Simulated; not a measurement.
# BeCl2: single points with varied inputs

How do the results and run time of BeCl2 respond when the settings are drawn wide?

Computed with an electronic-structure code, Gaussian basis. Level: the settings change from run to run.

## Step 1: The relaxed structure

The geometry comes from an earlier relaxation with r2SCAN-D4 in a triple-zeta def2 set; it is a stationary point.

3 atoms, charge 0, spin multiplicity 1.

Atoms are counted from 1 here; the program's logs count them from 0.

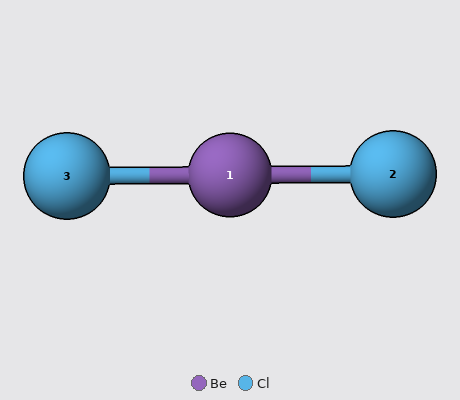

The structure; beryllium purple, chlorine blue; atoms are numbered from 1 in the order of the file.

## Step 2: B3LYP/6-31G*

Set apart from the defaults: coordinates scaled by 0.92, D4 dispersion, the search for lower states set to off.

in.yaml

```yaml
crystal:
  periodic: [false, false, false]
  atoms:
    - {symbol: Be, position_ang: [0.000029, 0.000017, -0.000003]}
    - {symbol: Cl, position_ang: [-0.015356, -0.018973, 1.659583]}
    - {symbol: Cl, position_ang: [0.015326, 0.018956, -1.659589]}
basis:
  gaussian: {orbitals: "6-31G*"}
hamiltonian: {xc: {name: B3LYP}, dispersion: d4}
scf: {lower_state_search: off}
output: {forces: true}
```

Launch:

```bash
$ dft run in.yaml --threads 4 --pin off --events-out ev --progress --plain --max-ram 3916MiB
```

Output:

```text
Functional definition: B3LYP
  name "B3LYP"
  cite "Stephens, Devlin, Chabalowski & Frisch, J. Phys. Chem. 98, 11623 (1994) doi:10.1021/j100096a001"
  cite "Becke, Phys. Rev. A 38, 3098 (1988) doi:10.1103/PhysRevA.38.3098"
  cite "Lee, Yang & Parr, Phys. Rev. B 37, 785 (1988) doi:10.1103/PhysRevB.37.785"
  cite "Vosko, Wilk & Nusair, Can. J. Phys. 58, 1200 (1980) doi:10.1139/p80-159"
  parameter a0 = 0.2
  parameter ax = 0.72
  parameter ac = 0.81
  exchange = (1 - a0 - ax)*slater_x + ax*b88_x + a0*exact_x
  correlation = (1 - ac)*vwn_rpa_c + ac*lyp_c
these checks for a lower state are left out or cut short: stability, starts, cluster_reference, orbital_swaps, neighbouring_geometries, increment
467 factors; integrals over basis functions are off by at most 8.4e-4 eV
mean field evaluation 1: about -25449.4274 eV, gradient 1.6e1 eV
mean field evaluation 2: about -25449.5894 eV, gradient 1.4e1 eV
mean field evaluation 4: about -25450.0951 eV, gradient 4.8e-1 eV
mean field evaluation 8: about -25450.1624 eV, gradient 7.1e-3 eV
mean field evaluation 16: about -25450.1624 eV, gradient 3.1e-7 eV
mean field -25450.16243873 eV, -935.2762188836 hartree, gradient 3.0e-7 eV, S^2 0.000000; 0 other end points of the search recorded, 0 dependent functions left out
the calculation of the forces begins
reference -25450.16262351 eV, -935.2762256741 hartree; 19, 19 occupied and 34, 34 virtual orbitals, 467 factors
Total energy: -25450.25547321 eV, -935.2796378376 hartree
Atom 0 at     0.000029     0.000017    -0.000003 Å, force     0.000120     0.000070     0.000002 eV/Å
Atom 1 at    -0.015356    -0.018973     1.659583 Å, force    -0.037696    -0.046560     4.071439 eV/Å
Atom 2 at     0.015326     0.018956    -1.659589 Å, force     0.037576     0.046490    -4.071440 eV/Å
Dipole moment:     0.000024     0.000014     0.000000 e Å
Checks for a lower state left out: stability, starts, cluster_reference, orbital_swaps, neighbouring_geometries, increment
```

It took 1.3 s on 4 threads of Intel Xeon at 2.50GHz, shared host.

Largest force 4.072 eV/Å, dipole 0.00 D.

## Step 3: PBE0/aug-cc-pVDZ

Options: charge +1, multiplicity 2, density fitting with def2-universal-jkfit, D3(BJ) dispersion.

in.yaml

```yaml
crystal:
  periodic: [false, false, false]
  atoms:
    - {symbol: Be, position_ang: [0.000032, 0.000019, -0.000004]}
    - {symbol: Cl, position_ang: [-0.016691, -0.020623, 1.803895]}
    - {symbol: Cl, position_ang: [0.016659, 0.020604, -1.803901]}
basis:
  gaussian: {orbitals: aug-cc-pVDZ, fitting: {mean_field: def2-universal-jkfit}}
total_charge: 1
magnetization: {spin_polarized: true, initial_magnetization: 1}
hamiltonian: {xc: {name: PBE0}, dispersion: d3bj}
scf: {omitted_lower_state_checks: [starts]}
output: {forces: true}
```

The command is unchanged.

Output:

```text
Functional definition: PBE0
  name "PBE0"
  cite "Adamo & Barone, J. Chem. Phys. 110, 6158 (1999) doi:10.1063/1.478522"
  cite "Perdew, Burke & Ernzerhof, Phys. Rev. Lett. 77, 3865 (1996) doi:10.1103/PhysRevLett.77.3865"
  parent pbe
  parameter a = 0.25
  parameter kappa = 0.804
  parameter beta = 0.06672455060314922
  exchange = (1 - a)*pbe_x(kappa = kappa, mu = beta*pi^2/3) + a*exact_x
  correlation = pbe_c(beta = beta)
these checks for a lower state are left out or cut short: starts
307 factors; integrals over basis functions are off by at most 3.8e-1 eV
mean field evaluation 1: about -25428.7800 eV, gradient 1.6e1 eV
mean field evaluation 2: about -25429.2474 eV, gradient 1.3e1 eV
mean field evaluation 4: about -25430.1146 eV, gradient 3.2e-1 eV
mean field evaluation 8: about -25430.1181 eV, gradient 4.7e-3 eV
mean field evaluation 16: about -25430.1181 eV, gradient 7.9e-6 eV
mean field -25430.11805208 eV, -934.5396012608 hartree, gradient 1.1e-8 eV, S^2 0.759535; 0 other end points of the search recorded, 0 dependent functions left out
the calculation of the forces begins
reference -25430.11810070 eV, -934.5396030478 hartree; 19, 18 occupied and 58, 59 virtual orbitals, 307 factors
Total energy: -25430.17260647 eV, -934.5416060977 hartree
Atom 0 at     0.000032     0.000019    -0.000004 Å, force     0.000002     0.000001     0.000000 eV/Å
Atom 1 at    -0.016691    -0.020623     1.803895 Å, force    -0.005890    -0.007281     0.637089 eV/Å
Atom 2 at     0.016659     0.020604    -1.803901 Å, force     0.005888     0.007280    -0.637089 eV/Å
Dipole moment:     0.000032     0.000019     0.000001 e Å
Checks for a lower state left out: starts
```

Run time: 24 s. Hardware: 4 threads of Intel Xeon at 2.50GHz, shared host.

Largest force 0.637 eV/Å, ⟨S²⟩ 0.760.

## Step 4: SPW92/def2-TZVPP

Set apart from the defaults: charge +1, multiplicity 2.

in.yaml

```yaml
crystal:
  periodic: [false, false, false]
  atoms:
    - {symbol: Be, position_ang: [0.000032, 0.000019, -0.000004]}
    - {symbol: Cl, position_ang: [-0.016691, -0.020623, 1.803895]}
    - {symbol: Cl, position_ang: [0.016659, 0.020604, -1.803901]}
basis:
  gaussian: {orbitals: def2-TZVPP}
total_charge: 1
magnetization: {spin_polarized: true, initial_magnetization: 1}
hamiltonian: {xc: {name: SPW92}}
scf: {omitted_lower_state_checks: [starts]}
```

Launched as before.

Output:

```text
Functional definition: SPW92
  name "SPW92"
  cite "Dirac, Proc. Camb. Phil. Soc. 26, 376 (1930) doi:10.1017/S0305004100016108"
  cite "Slater, Phys. Rev. 81, 385 (1951) doi:10.1103/PhysRev.81.385"
  cite "Perdew & Wang, Phys. Rev. B 45, 13244 (1992) doi:10.1103/PhysRevB.45.13244"
  exchange = slater_x
  correlation = pw_c
these checks for a lower state are left out or cut short: starts
729 factors; their error is unknown
mean field evaluation 1: about -25350.6110 eV, gradient 2.3e1 eV
mean field evaluation 2: about -25350.1257 eV, gradient 2.8e1 eV
mean field evaluation 4: about -25352.8324 eV, gradient 4.8e0 eV
mean field evaluation 8: about -25352.8958 eV, gradient 2.9e0 eV
mean field evaluation 16: about -25352.9182 eV, gradient 1.5e-5 eV
mean field -25352.91815452 eV, -931.7025573533 hartree, gradient 1.1e-7 eV, S^2 0.751985; 0 other end points of the search recorded, 0 dependent functions left out
reference -25352.91818366 eV, -931.7025584244 hartree; 19, 18 occupied and 84, 85 virtual orbitals, 729 factors
Total energy: -25352.91818366 eV, -931.7025584244 hartree
Checks for a lower state left out: starts
```

Wall time 9 s (4 threads of Intel Xeon at 2.50GHz, shared host).

⟨S²⟩ 0.752.

## Step 5: r2SCAN50/def2-SVP

in.yaml

```yaml
crystal:
  periodic: [false, false, false]
  atoms:
    - {symbol: Be, position_ang: [0.000032, 0.000019, -0.000004]}
    - {symbol: Cl, position_ang: [-0.016691, -0.020623, 1.803895]}
    - {symbol: Cl, position_ang: [0.016659, 0.020604, -1.803901]}
basis:
  gaussian: {orbitals: def2-SVP}
hamiltonian: {xc: {name: r2SCAN50}}
output: {forces: true}
```

Launched as before.

Output:

```text
Functional definition: r2SCAN50
  name "r2SCAN50"
  cite "Bursch, Neugebauer, Ehlert & Grimme, J. Chem. Phys. 156, 134105 (2022) doi:10.1063/5.0086040"
  cite "Furness, Kaplan, Ning, Perdew & Sun, J. Phys. Chem. Lett. 11, 8208 (2020) doi:10.1021/acs.jpclett.0c02405"
  cite "Furness, Kaplan, Ning, Perdew & Sun, J. Phys. Chem. Lett. 11, 9248 (2020) doi:10.1021/acs.jpclett.0c03077"
  parent r2scan
  parameter a = 0.5
  parameter k0 = 0.174
  parameter k1 = 0.065
  parameter a1 = 4.9479
  exchange = (1 - a)*r2scan_x(k0 = k0, k1 = k1, a1 = a1) + a*exact_x
  correlation = r2scan_c
444 factors; integrals over basis functions are off by at most 2.8e-4 eV
mean field evaluation 1: about -25439.2612 eV, gradient 1.3e1 eV
mean field evaluation 2: about -25439.6031 eV, gradient 9.7e0 eV
mean field evaluation 4: about -25439.8449 eV, gradient 5.7e-1 eV
mean field evaluation 8: about -25440.0549 eV, gradient 6.0e-2 eV
mean field -25440.05491207 eV, -934.9047741301 hartree, gradient 6.6e-5 eV, S^2 0.000000; 0 other end points of the search recorded, 0 dependent functions left out
the calculation of the forces begins
reference -25440.05491835 eV, -934.9047743610 hartree; 19, 19 occupied and 26, 26 virtual orbitals, 444 factors
Total energy: -25440.05491835 eV, -934.9047743610 hartree
Atom 0 at     0.000032     0.000019    -0.000004 Å, force    -0.000078    -0.000046    -0.000001 eV/Å
Atom 1 at    -0.016691    -0.020623     1.803895 Å, force     0.000397     0.000466    -0.038720 eV/Å
Atom 2 at     0.016659     0.020604    -1.803901 Å, force    -0.000319    -0.000419     0.038721 eV/Å
Dipole moment:     0.000032     0.000019     0.000001 e Å
```

Run time: 3.1 s. Hardware: 4 threads of Intel Xeon at 2.50GHz, shared host.

Largest force 0.039 eV/Å, dipole 0.00 D.

## Step 6: All runs side by side

```tsv
level	charge	multiplicity	geometry	functions	energy (eV)	time
B3LYP/6-31G*	0	1	scaled	53	-25450.255	1.3 s
PBE0/aug-cc-pVDZ	1	2	relaxed	77	-25430.173	24 s
SPW92/def2-TZVPP	1	2	relaxed	103	-25352.918	9 s
r2SCAN50/def2-SVP	0	1	relaxed	45	-25440.055	3.1 s
```

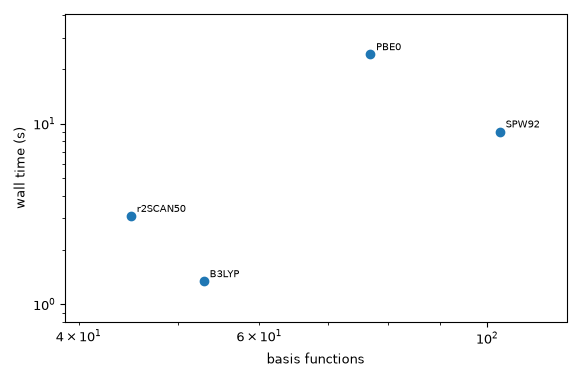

Wall time against the number of basis functions (shared host).

## Step 7: Outcome

```
quantity                   value
    runs                       4
quickest     B3LYP/6-31G*, 1.3 s
 slowest  PBE0/aug-cc-pVDZ, 24 s
```

**Reading.** The runs differ in state or geometry as well as level, so their energies can't be set against each other. Run time spans a factor of 18, from B3LYP/6-31G* to PBE0/aug-cc-pVDZ. The jobs differ in tasks and options as well as level. At the r2SCAN-D4/def2-TZVP geometry and in the same state, runs without warnings or point charges leave forces up to 0.04 eV/Å (r2SCAN50/def2-SVP), against 4.1 eV/Å where the atoms were moved.
